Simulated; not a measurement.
Geometry relaxation of Ga₄As₄Cl (part 1 of 3)

System: Ga₄As₄Cl (slab, 9 atoms in the cell).
Method: DFT PBE, scalar-relativistic, plane waves, PAW, PAW set soft_1, spin-polarised.

The structure derives from a Materials Project entry. The input holds or restrains some coordinates. Forces given for the steps count only the free coordinates. Figures and captions count atoms from 1; the log counts them from 0 in places.

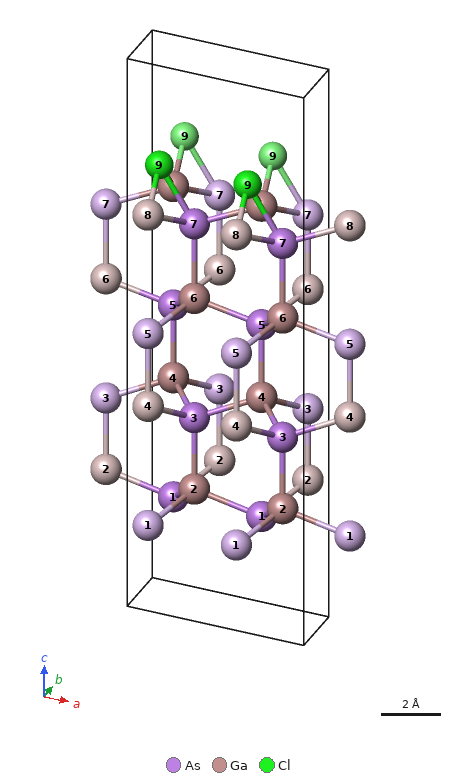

**Figure 1.** The starting structure (ball-and-stick view of the 2 × 1 repeat of the cell, with the vacuum cut short, seen slightly off an axis; neighbours outside the cell are drawn fainter; atoms are numbered from 1 in the order of the input). An atom can appear more than once, as a periodic image.

Input:
```yaml
crystal:
  lattice:
    - [4.0495347693, 0.0, 0.0]
    - [-2.0247673847, 3.5069999838, 0.0]
    - [0.0, 0.0, 26.3769492746]
  atoms:
    - { symbol: As, position: [0.3333333333, 0.6666666667, 0.1516475601] }
    - { symbol: Ga, position: [0.6666666667, 0.3333333333, 0.1834795374] }
    - { symbol: As, position: [0.6666666667, 0.3333333333, 0.2781491155] }
    - { symbol: Ga, position: [0.3333333333, 0.6666666667, 0.3099810927] }
    - { symbol: As, position: [0.3333333333, 0.6666666667, 0.4064123605] }
    - { symbol: Ga, position: [0.6666666667, 0.3333333333, 0.4367072898] }
    - { symbol: As, position: [0.6666666667, 0.3333333333, 0.5355940981] }
    - { symbol: Ga, position: [0.3333333333, 0.6666666667, 0.5640132648] }
    - { symbol: Cl, position: [0.3333333333, 1.1111111111, 0.6135456605], spin: 1.0 }
basis:
  ecutwfc: 420
kpoints:
  mp_grid: { grid: [9, 9, 1] }
hamiltonian:
  xc: pbe
  pseudopotentials: { kind: paw, paw: { folder: soft_1 } }
scf:
  occupations: { method: gaussian, width: 0.05 }
output:
  forces: true
  eigenvalues: true
  populations: true
  write_density: true
  write_potential: true
  elf: true
  volumetric_format: npy
magnetization:
  spin_polarized: true
relax:
  adjacent_minimum: "off"
  f_tol: 0.025
  max_steps: 16
  constraints: [{ sites: [0, 1, 2, 3, 4, 5, 6, 7] }, { sites: [8], fix: xy }]
efield:
  axis: 3
  dipole_correction: true
  ramp_width: 0.04
```

Launched with:
```bash
dft run input.yaml --threads 4 --pin off --max-ram 12288MiB --backend cpu --events-out ev --progress --plain --runs-dir out
```

Output:
```
Engine: dft, aarch64-unknown-linux-gnu
Pseudopotentials: kind: paw
Pseudopotential: As, paw, valence charge 15, recommended cutoff 420 eV (normal), [file]
Pseudopotential: Ga, paw, valence charge 13, recommended cutoff 420 eV (normal), [file]
Pseudopotential: Cl, paw, valence charge 7, recommended cutoff 420 eV (normal), [file]
Functional definition: PBE
  parameter kappa = 0.804
  parameter beta = 0.06672455060314922
  exchange = pbe_x(kappa = kappa, mu = beta*pi^2/3)
  correlation = pbe_c(beta = beta)
Crystal: 9 atoms, lattice volume = 374.598 Å³
Basis set: ecut = 420 eV, 7313 PW (Γ), exchange–correlation on 60×60×360 points (8 copies of the dense FFT grid, shifted against one another)
Bands: 72, of which v1, the nominal top of the filled ones, is band 60 counted from 1 (59 counted from 0)
Symmetry: 1 space group operations
k-points: 41 of 81 (time reversal used)
Non-local potential: As, projectors of the file, l = 0: 2, l = 1: 2, l = 2: 3, l = 3: 1
Non-local potential: Ga, projectors of the file, l = 0: 2, l = 1: 2, l = 2: 3, l = 3: 1
Non-local potential: Cl, projectors of the file, l = 0: 2, l = 1: 2, l = 2: 1
PAW form: soft (Blöchl's): semilocal exchange-correlation on the pseudo side does not see the compensation charge
PAW one-centre angular grid: As, 590 points (default); XC on 64 Gauss nodes
PAW one-centre angular grid: Ga, 590 points (default); XC on 64 Gauss nodes
PAW one-centre angular grid: Cl, 110 points (default); XC on 64 Gauss nodes
Initial density: superposition of atomic densities (neutral atoms: chi_scale 0, normalization atom)
Starting moments: Σ|m| = 1 μB on 1 of 9 sites
Initial wavefunctions: pseudopotential atomic-orbital guess
Functional: x = pbe(κ = 0.804, μ = 0.2195149727645171), c = pbe(β = 0.06672455060314922)
SCF iter   1: F=—  HF=-35637.522986 eV  |F-HF|=—  |Δ(HF+E_count)|=         —  Δρ=1.57e-2 (↑1.51e-2 ↓1.57e-2)  dr2=1.39e1  dr2_m=1.79e-1  M=0.355 μB ∫|m|=0.400 μB  β_m=0.30  ethr=3.10e-3  p=0.000 e·Å  D=5.50e-7 V/Å  ΔV_dip=-0.00 eV  dr2_dipole=9.97e0  V_vac-E_F(+/−)=6.11/6.11 eV  ⟨swp⟩=7.0  Hψ=24933  notcnv=0  defer=18
efield: sawtooth ramp at fractional position 0.8626 (placed from the atoms, in the widest stretch of the axis that holds none; the zero of the levels goes with the place), width 0.0400; the density the first Hamiltonian is built on has a dipole p = 0.000 e·Å; the dipole correction subtracts the counter field D = 5.50e-7 V/Å, which shifts the + side's vacuum level by -0.00 eV against the − side's; the planar-averaged density in the ramp window peaks in size at 2.1e-6 e/Å³
preconditioner: auto → LDOS  [metal: Δε(μ)=0.008 eV  Ē_g=13.703 eV  σ=0.050 eV  W_gap=0.09  n_scr=84 (ndim 8)  ℏωp=17.1 eV  f_vac=0.433  D(μ)=3.27/eV (n_scr^D=10)]
spin=Collinear: LDOS preconditioning applied to the charge; magnetization (m = ρ↑ − ρ↓) channel mixes plain (no charge-response kernel on spin).
SCF iter   2: F=—  HF=-35636.880093 eV  |F-HF|=—  |Δ(HF+E_count)|=   6.43e-1  Δρ=1.08e-2 (↑1.03e-2 ↓1.08e-2)  dr2=1.96e0  dr2_m=1.06e-1  M=0.312 μB ∫|m|=0.355 μB  β_m=0.30  ethr=3.10e-3  p=0.056 e·Å  D=2.71e-2 V/Å  ΔV_dip=-0.72 eV  dr2_dipole=6.42e-1  V_vac-E_F(+/−)=5.61/6.33 eV  ⟨swp⟩=2.1  Hψ=7303  notcnv=0  defer=526  κ⁻¹=1.0e0(r=1)
SCF iter   3: F=—  HF=-35636.808639 eV  |F-HF|=—  |Δ(HF+E_count)|=   7.15e-2  Δρ=7.42e-3 (↑6.62e-3 ↓7.42e-3)  dr2=1.07e0  dr2_m=6.54e-2  M=0.287 μB ∫|m|=0.327 μB  β_m=0.30  ethr=1.65e-3  p=0.084 e·Å  D=4.05e-2 V/Å  ΔV_dip=-1.07 eV  dr2_dipole=2.86e-1  V_vac-E_F(+/−)=5.21/6.28 eV  ⟨swp⟩=2.1  Hψ=5951  notcnv=0  defer=523  κ⁻¹=3.8e-3(r=2)
SCF iter   4: F=—  HF=-35636.858335 eV  |F-HF|=—  |Δ(HF+E_count)|=   4.97e-2  Δρ=4.88e-3 (↑4.88e-3 ↓4.27e-3)  dr2=2.93e0  dr2_m=3.05e-2  M=0.267 μB ∫|m|=0.295 μB  β_m=0.30  ethr=8.98e-4  p=0.063 e·Å  D=3.04e-2 V/Å  ΔV_dip=-0.80 eV  dr2_dipole=2.34e0  V_vac-E_F(+/−)=5.22/6.02 eV  ⟨swp⟩=2.2  Hψ=7123  notcnv=0  defer=528  κ⁻¹=1.8e-3(r=3)
SCF iter   5: F=—  HF=-35636.805133 eV  |F-HF|=—  |Δ(HF+E_count)|=   5.32e-2  Δρ=3.13e-3 (↑3.13e-3 ↓2.06e-3)  dr2=2.56e-1  dr2_m=1.83e-2  M=0.280 μB ∫|m|=0.302 μB  β_m=0.30  ethr=8.98e-4  p=0.083 e·Å  D=4.01e-2 V/Å  ΔV_dip=-1.06 eV  dr2_dipole=1.73e-1  V_vac-E_F(+/−)=4.92/5.98 eV  ⟨swp⟩=2.1  Hψ=6018  notcnv=0  defer=529  κ⁻¹=1.7e-4(r=4)
SCF iter   6: F=—  HF=-35636.810600 eV  |F-HF|=—  |Δ(HF+E_count)|=   5.47e-3  Δρ=2.04e-3 (↑2.04e-3 ↓1.67e-3)  dr2=1.37e-2  dr2_m=1.13e-2  M=0.314 μB ∫|m|=0.336 μB  β_m=0.30  ethr=2.15e-4  p=0.079 e·Å  D=3.83e-2 V/Å  ΔV_dip=-1.01 eV  dr2_dipole=1.91e-3  V_vac-E_F(+/−)=4.84/5.85 eV  ⟨swp⟩=2.3  Hψ=7128  notcnv=0  defer=508  κ⁻¹=2.4e-5(r=5)
SCF iter   7: F=—  HF=-35636.815640 eV  |F-HF|=—  |Δ(HF+E_count)|=   5.04e-3  Δρ=1.61e-3 (↑1.61e-3 ↓1.32e-3)  dr2=6.88e-3  dr2_m=6.79e-3  M=0.337 μB ∫|m|=0.356 μB  β_m=1.20  ethr=1.15e-5  p=0.077 e·Å  D=3.72e-2 V/Å  ΔV_dip=-0.98 eV  dr2_dipole=1.61e-3  V_vac-E_F(+/−)=4.80/5.78 eV  ⟨swp⟩=2.0  Hψ=5814  notcnv=0  defer=507
Mixer restart at iter 7: flushing history
spin-set hold released at iteration 7 (site moments contracting): the magnetisation degrees of freedom join the quasi-Newton model from the next iteration; the mixer history was flushed
SCF iter   8: F=—  HF=-35636.826538 eV  |F-HF|=—  |Δ(HF+E_count)|=   1.09e-2  Δρ=1.05e-3 (↑5.76e-4 ↓1.05e-3)  dr2=5.09e-2  dr2_m=1.90e-3  M=0.460 μB ∫|m|=0.474 μB  β_m=0.35  ethr=5.78e-6  p=0.077 e·Å  D=3.71e-2 V/Å  ΔV_dip=-0.98 eV  dr2_dipole=3.44e-2  V_vac-E_F(+/−)=4.78/5.75 eV  ⟨swp⟩=2.0  Hψ=8680  notcnv=0  defer=507  recentre
density mixer auto → msr1: a metal under ldos (density of states about μ 0.61 of a free-electron gas's, 84 screened modes)
SCF iter   9: F=—  HF=-35636.822795 eV  |F-HF|=—  |Δ(HF+E_count)|=   3.74e-3  Δρ=9.96e-4 (↑9.16e-4 ↓9.96e-4)  dr2=1.40e-2  dr2_m=2.86e-3  M=0.422 μB ∫|m|=0.437 μB  β_m=0.67  ethr=5.78e-6  p=0.076 e·Å  D=3.69e-2 V/Å  ΔV_dip=-0.97 eV  dr2_dipole=7.12e-3  V_vac-E_F(+/−)=4.78/5.76 eV  ⟨swp⟩=2.0  Hψ=7076  notcnv=0  defer=507
SCF iter  10: F=—  HF=-35636.828158 eV  |F-HF|=—  |Δ(HF+E_count)|=   5.36e-3  Δρ=1.05e-3 (↑5.05e-4 ↓1.05e-3)  dr2=6.26e-2  dr2_m=1.83e-3  M=0.512 μB ∫|m|=0.528 μB  β_m=0.84  ethr=5.78e-6  p=0.075 e·Å  D=3.60e-2 V/Å  ΔV_dip=-0.95 eV  dr2_dipole=4.65e-2  V_vac-E_F(+/−)=4.76/5.71 eV  ⟨swp⟩=2.0  Hψ=6678  notcnv=0  defer=507  recentre
SCF iter  11: F=—  HF=-35636.830129 eV  |F-HF|=—  |Δ(HF+E_count)|=   1.97e-3  Δρ=1.14e-3 (↑4.49e-4 ↓1.14e-3)  dr2=1.04e-1  dr2_m=1.70e-3  M=0.538 μB ∫|m|=0.553 μB  β_m=0.71  ethr=5.78e-6  p=0.074 e·Å  D=3.59e-2 V/Å  ΔV_dip=-0.95 eV  dr2_dipole=7.89e-2  V_vac-E_F(+/−)=4.75/5.70 eV  ⟨swp⟩=1.0  Hψ=5557  notcnv=0  defer=507
SCF iter  12: F=—  HF=-35636.832901 eV  |F-HF|=—  |Δ(HF+E_count)|=   2.77e-3  Δρ=7.54e-4 (↑5.48e-4 ↓7.54e-4)  dr2=5.61e-2  dr2_m=1.29e-4  M=0.650 μB ∫|m|=0.671 μB  β_m=0.69  ethr=5.78e-6  p=0.065 e·Å  D=3.16e-2 V/Å  ΔV_dip=-0.83 eV  dr2_dipole=4.60e-2  V_vac-E_F(+/−)=4.73/5.56 eV  ⟨swp⟩=2.0  Hψ=9395  notcnv=0  defer=507
SCF iter  13: F=—  HF=-35636.830443 eV  |F-HF|=—  |Δ(HF+E_count)|=   2.46e-3  Δρ=3.55e-4 (↑1.48e-4 ↓3.55e-4)  dr2=1.05e-2  dr2_m=1.17e-4  M=0.592 μB ∫|m|=0.614 μB  β_m=0.66  ethr=5.78e-6  p=0.065 e·Å  D=3.12e-2 V/Å  ΔV_dip=-0.82 eV  dr2_dipole=8.16e-3  V_vac-E_F(+/−)=4.75/5.58 eV  ⟨swp⟩=2.0  Hψ=9048  notcnv=0  defer=507
SCF iter  14: F=—  HF=-35636.830248 eV  |F-HF|=—  |Δ(HF+E_count)|=   1.94e-4  Δρ=9.62e-5 (↑9.62e-5 ↓9.14e-5)  dr2=1.70e-4  dr2_m=1.95e-5  M=0.578 μB ∫|m|=0.599 μB  β_m=0.77  ethr=5.78e-6  p=0.063 e·Å  D=3.05e-2 V/Å  ΔV_dip=-0.80 eV  dr2_dipole=6.77e-6  V_vac-E_F(+/−)=4.76/5.57 eV  ⟨swp⟩=1.0  Hψ=5488  notcnv=0  defer=507
SCF iter  15: F=—  HF=-35636.830297 eV  |F-HF|=—  |Δ(HF+E_count)|=   4.84e-5  Δρ=5.22e-5 (↑4.20e-5 ↓5.22e-5)  dr2=1.26e-4  dr2_m=3.34e-6  M=0.572 μB ∫|m|=0.591 μB  β_m=0.77  ethr=1.43e-7  p=0.063 e·Å  D=3.05e-2 V/Å  ΔV_dip=-0.81 eV  dr2_dipole=9.04e-5  V_vac-E_F(+/−)=4.76/5.57 eV  ⟨swp⟩=2.0  Hψ=8769  notcnv=0  defer=507
SCF iter  16: F=—  HF=-35636.830304 eV  |F-HF|=—  |Δ(HF+E_count)|=   7.68e-6  Δρ=2.12e-5 (↑1.72e-5 ↓2.12e-5)  dr2=2.11e-5  dr2_m=5.99e-7  M=0.565 μB ∫|m|=0.584 μB  β_m=0.73  ethr=1.06e-7  p=0.063 e·Å  D=3.05e-2 V/Å  ΔV_dip=-0.80 eV  dr2_dipole=9.78e-6  V_vac-E_F(+/−)=4.77/5.57 eV  ⟨swp⟩=2.0  Hψ=7735  notcnv=0  defer=507
SCF iter  17: F=—  HF=-35636.830306 eV  |F-HF|=—  |Δ(HF+E_count)|=   1.34e-6  Δρ=8.50e-6 (↑8.50e-6 ↓6.97e-6)  dr2=2.70e-6  dr2_m=6.44e-8  M=0.562 μB ∫|m|=0.581 μB  β_m=0.65  ethr=1.31e-8  p=0.063 e·Å  D=3.04e-2 V/Å  ΔV_dip=-0.80 eV  dr2_dipole=6.32e-7  V_vac-E_F(+/−)=4.77/5.57 eV  ⟨swp⟩=21.6  Hψ=62686  notcnv=0
SCF iter  18: F=-35636.830304 eV  HF=-35636.830305 eV  |F-HF|=1.12e-6  |Δ(HF+E_count)|=   7.30e-8  Δρ=3.59e-6 (↑3.59e-6 ↓2.85e-6)  dr2=8.71e-7  dr2_m=1.31e-8  M=0.562 μB ∫|m|=0.581 μB  ethr=2.27e-9  p=0.063 e·Å  D=3.04e-2 V/Å  ΔV_dip=-0.80 eV  dr2_dipole=3.77e-7  V_vac-E_F(+/−)=4.77/5.57 eV  ⟨swp⟩=11.9  Hψ=45109  notcnv=0
SCF 1 converged in 18 iterations: F = -35636.830304 eV  dr2 = 8.71e-7
  Residual-converged pass: ⟨swp⟩=1.0  Hψ=6234  notcnv=0  max |occ|·‖R‖ = 7.1e-9 eV (tolerance 1.0e-8 eV)  dr2=8.71e-7  dr2_m=1.31e-8  dr2_onsite=2.98e-8  max |Δocc| = 4.7e-11
  greatest PAW one-centre occupation: 0.999 electrons in one spin orbital (limit 2), on the As atom at site 6 (counted from 0), in its partial waves of l = 2
relax step   1: F+E_penalty+E_count = -35636.83030437 eV  Δ(F+E_penalty+E_count) = +0.000e0 eV  max|allowed force component| = 5.107e0 eV/Å  Δτ_max = 0.0000 Å  (18 SCF iters, dr2 threshold 1.56e-5 eV, accepted)
Initial density: handed on by an earlier stage of this run
Starting moments: Σ|m| = 1 μB on 1 of 9 sites; this step starts from the density that it was given
Initial wavefunctions: those handed on with the density
iter 1 solved again at ethr=1.10e-3 eV; its pass at ethr=3.10e-3 eV (dr2=1.30e0 eV) is discarded
```

Time and hardware: a run of the PBE relaxation behind this (9 atoms in its input) needed 9.6 min on 4 threads of Arm Neoverse V2, with a peak memory of 1.9 GiB. The host was shared, and the program was a development build.
